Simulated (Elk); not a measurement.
# KMgH3 (Pm-3m): optical spectra by all-electron TDDFT kernels and BSE, part 2 of 2

Aim: the absorption spectrum of KMgH3 (Pm-3m) from independent particles, RPA, two TDDFT kernels and the Bethe-Salpeter equation.

Elk 11.2.3 (patched build); LDA with a scissors shift, linear response and BSE, all-electron APW+lo. Known limits of the many-body steps: not at the basis limit; coarse k mesh; bindings not settled in the k mesh.

So far. Step 10 (BSE): ε(0) = 3.39, tallest peak 21.1 at 6.07 eV; lowest state 5.730 eV. Step 11 (BSE, triplet (no exchange term)): The lowest triplet lies at 5.453 eV; without spin-orbit coupling triplets are dark, so no spectrum is read.

### Step 12. BSE, no direct term

Level of this step: Bethe-Salpeter equation on LDA with a scissors shift, all-electron APW+lo (Elk).

Input file elk.in:

```
tasks
  185
  186
  187

xctype
  3

rgkmax
  8.5

gmaxvr
  18.0

lmaxapw
  10

lmaxo
  8

nxlo
  2

lorbcnd
  .true.

autolinengy
  .true.

tshift
  .false.

ngridk
  4 4 4

vkloff
  0.05 0.15 0.25

nempty
  10

swidth
  0.00551

scissor
  0.08194

gmaxrf
  2.5

wplot
  308 100 0
  0.0 0.5677

optcomp
  1 1
  2 2
  3 3

nvbse
  4

ncbse
  4

hdbse
  .false.

sppath
  './'

avec
  7.6061476516 0.0000000000 0.0000000000
  0.0000000000 7.6061476516 0.0000000000
  0.0000000000 0.0000000000 7.6061476516

atoms
  3
  'K.in'
  1
  0.0000000000 0.0000000000 0.0000000000
  'Mg.in'
  1
  0.5000000000 0.5000000000 0.5000000000
  'H.in'
  3
  0.0000000000 0.5000000000 0.5000000000
  0.5000000000 0.0000000000 0.5000000000
  0.5000000000 0.5000000000 0.0000000000
```

Launch:

```console
$ OMP_NUM_THREADS=4 elk > log
```

Numbers of over 12 decimals in the logs are rounded to 6 here.

Log:

```text
┌─────────────────────────────────┐
│ Elk code version 11.2.3 started │
└─────────────────────────────────┘

┌────────────────────┐
│ Current task : 185 │
└────────────────────┘

Info(writehmlbse): setting up BSE Hamiltonian matrix
Info(hmlxbse): 1 of 64 k-points
Info(hmlxbse): 2 of 64 k-points
[... further progress lines ...]

Info(writehmlbse): BSE Hamiltonian matrix written to HMLBSE.OUT

┌────────────────────┐
│ Current task : 186 │
└────────────────────┘
Info(writeevbse): diagonalising the BSE Hamiltonian matrix

Info(writeevbse):
 BSE eigenvectors and eigenvalues written to EVBSE.OUT
 BSE eigenvalues written to EIGVAL_BSE.OUT

┌────────────────────┐
│ Current task : 187 │
└────────────────────┘

Info(dielectric_bse):
 dielectric tensor written to EPSILON_BSE_ij.OUT
 for components
  i = 1, j = 1
  i = 2, j = 2
  i = 3, j = 3

┌──────────────────┐
│ Elk code stopped │
└──────────────────┘
```

Elapsed: 71 s, on 4 threads of Arm Neoverse N1, shared host; peak memory 0.32 GiB.

ε(0) = 2.75, tallest peak 8.05 at 7.62 eV; lowest state 6.576 eV.

### Step 13. BSE, fewer transitions

elk.in, as its differences from that of step 12:

```diff
@@ -60,9 +60,6 @@
 nvbse
-  4
+  3
 
 ncbse
-  4
-
-hdbse
-  .false.
+  3
```

Launch:

```console
$ OMP_NUM_THREADS=4 elk > log
```

Log:

```text
┌─────────────────────────────────┐
│ Elk code version 11.2.3 started │
└─────────────────────────────────┘

┌────────────────────┐
│ Current task : 185 │
└────────────────────┘

Info(writehmlbse): setting up BSE Hamiltonian matrix
Info(hmlxbse): 1 of 64 k-points
Info(hmlxbse): 2 of 64 k-points
[... further progress lines ...]

Info(writehmlbse): BSE Hamiltonian matrix written to HMLBSE.OUT

┌────────────────────┐
│ Current task : 186 │
└────────────────────┘
Info(writeevbse): diagonalising the BSE Hamiltonian matrix

Info(writeevbse):
 BSE eigenvectors and eigenvalues written to EVBSE.OUT
 BSE eigenvalues written to EIGVAL_BSE.OUT

┌────────────────────┐
│ Current task : 187 │
└────────────────────┘

Info(dielectric_bse):
 dielectric tensor written to EPSILON_BSE_ij.OUT
 for components
  i = 1, j = 1
  i = 2, j = 2
  i = 3, j = 3

┌──────────────────┐
│ Elk code stopped │
└──────────────────┘
```

Wall time 3.5 min (4 threads); peak memory 0.31 GiB.

ε(0) = 3.15, tallest peak 20.2 at 6.07 eV; lowest state 5.740 eV.

### Step 14. BSE, beyond Tamm-Dancoff

elk.in, as its differences from that of step 13:

```diff
@@ -60,6 +60,9 @@
 nvbse
-  3
+  4
 
 ncbse
-  3
+  4
+
+bsefull
+  .true.
```

Launch:

```console
$ OMP_NUM_THREADS=4 elk > log
```

Log:

```text
┌─────────────────────────────────┐
│ Elk code version 11.2.3 started │
└─────────────────────────────────┘

┌────────────────────┐
│ Current task : 185 │
└────────────────────┘

Info(writehmlbse): setting up BSE Hamiltonian matrix
Info(hmlxbse): 1 of 64 k-points
Info(hmlxbse): 2 of 64 k-points
[... further progress lines ...]

Info(writehmlbse): BSE Hamiltonian matrix written to HMLBSE.OUT

┌────────────────────┐
│ Current task : 186 │
└────────────────────┘
Info(writeevbse): diagonalising the BSE Hamiltonian matrix

Info(writeevbse):
 BSE eigenvectors and eigenvalues written to EVBSE.OUT
 BSE eigenvalues written to EIGVAL_BSE.OUT

┌────────────────────┐
│ Current task : 187 │
└────────────────────┘

Info(dielectric_bse):
 dielectric tensor written to EPSILON_BSE_ij.OUT
 for components
  i = 1, j = 1
  i = 2, j = 2
  i = 3, j = 3

┌──────────────────┐
│ Elk code stopped │
└──────────────────┘
```

Wall time 7.8 min (4 threads); peak memory 0.37 GiB; 31 min of CPU time.

ε(0) = 3.39, tallest peak 20.8 at 6.07 eV; lowest state 5.726 eV.

### Step 15. BSE, a keyword of another program

elk.in, as its differences from that of step 14:

```diff
@@ -65,4 +65,4 @@
 
-bsefull
-  .true.
+nbandso
+  4
```

Launch:

```console
$ OMP_NUM_THREADS=4 elk > log
```

Log:

```text
┌─────────────────────────────────┐
│ Elk code version 11.2.3 started │
└─────────────────────────────────┘

Error(readinput): invalid block name : nbandso
```

Wall time 0.01 s (4 threads); peak memory 0.05 GiB.

The run stopped with an error after 0.01 s.

The program's words: Error(readinput): invalid block name : nbandso

The fault put into this input: a keyword that this program doesn't know.

### Step 16. The spectra together

All on the shifted 4×4×4 mesh, broadened by 0.15 eV. Times are wall times on 4 threads of Arm Neoverse N1, shared host, good to a factor of about two. BSE times leave out the screening step.

```
                          level  ε(0)  tallest peak (eV)  height  lowest state (eV)  binding (eV)     time
          independent particles  3.21               7.52    11.0                  -             -    6.9 s
          RPA with local fields  3.00               7.57    8.72                  -             -     36 s
               bootstrap kernel  3.60               6.92    19.0                  -             -     37 s
           adiabatic LDA kernel  3.19               7.52    10.7                  -             -     41 s
                            BSE  3.39               6.07    21.1              5.730         0.830  4.4 min
BSE, triplet (no exchange term)     -                  -       -              5.453         1.108  3.3 min
            BSE, no direct term  2.75               7.62    8.05              6.576        -0.016     71 s
         BSE, fewer transitions  3.15               6.07    20.2              5.740         0.820  3.5 min
       BSE, beyond Tamm-Dancoff  3.39               6.07    20.8              5.726         0.834  7.8 min
```

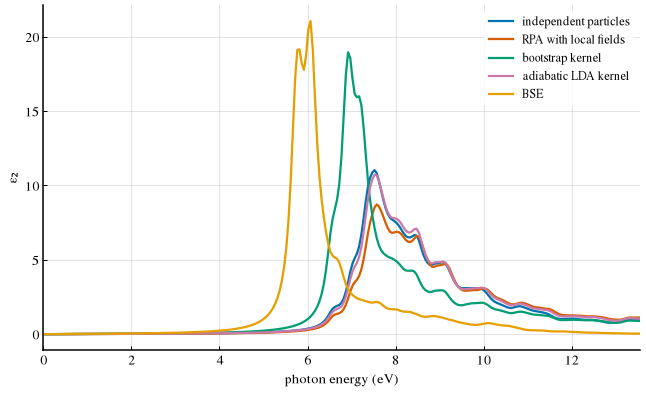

ε₂ at each level.

### Step 17. Summary of results

```yaml
lda_gap: 2.06 eV
tb09_gap: 4.90 eV (loop not fully converged; the shift rests on it)
lowest_exciton_bse: 5.73 eV (not settled in the k mesh)
kernel_nearest_to_bse: bootstrap kernel
```

**Reading.** Judged by the weight under ε₂ up to 1 eV above the direct gap, bootstrap kernel comes nearest to BSE (80 % of it); the others hold 33 % (independent particles), 30 % (adiabatic LDA kernel) and 23 % (RPA with local fields). BSE puts the lowest exciton at 5.73 eV, 0.83 eV under the least direct gap on this mesh; one mesh cell's Coulomb term is 0.85 eV, so the binding is not shown settled. Local fields lower ε(0) from 3.21 to 3.00. BSE gives 3.39 from its narrow window of bands, against 2.75 without the direct term. No kernel puts its tallest peak under the direct gap; smaller peaks under it are not judged by this test. The variant «triplet (no exchange term)» moves the lowest state by −0.277 eV. The variant «no direct term» moves the lowest state by +0.846 eV. The variant «fewer transitions» moves the lowest state by +0.010 eV. The variant «beyond Tamm-Dancoff» moves the lowest state by −0.004 eV. The mesh is coarse, so peak shapes are jagged and only trends between levels carry over. The shifted mesh breaks the symmetry, so axes that should agree can differ.

[Paths, hosts, dates, memory and timing lines, banners, echoed tables and standing remarks are left out of the program output.]

[Logs are printed without paths, hosts, clocks, repeated set-up lines and the standing remarks that a program may print on its own settings, such as how far it seeks lower states.]

[Runs of the session that timed out or met a known fault of the program may be left out.]

[Hosts, paths, dates, database ids (printed as entryN), source tags and the programs' standing remarks are cut or masked in the printed files.]
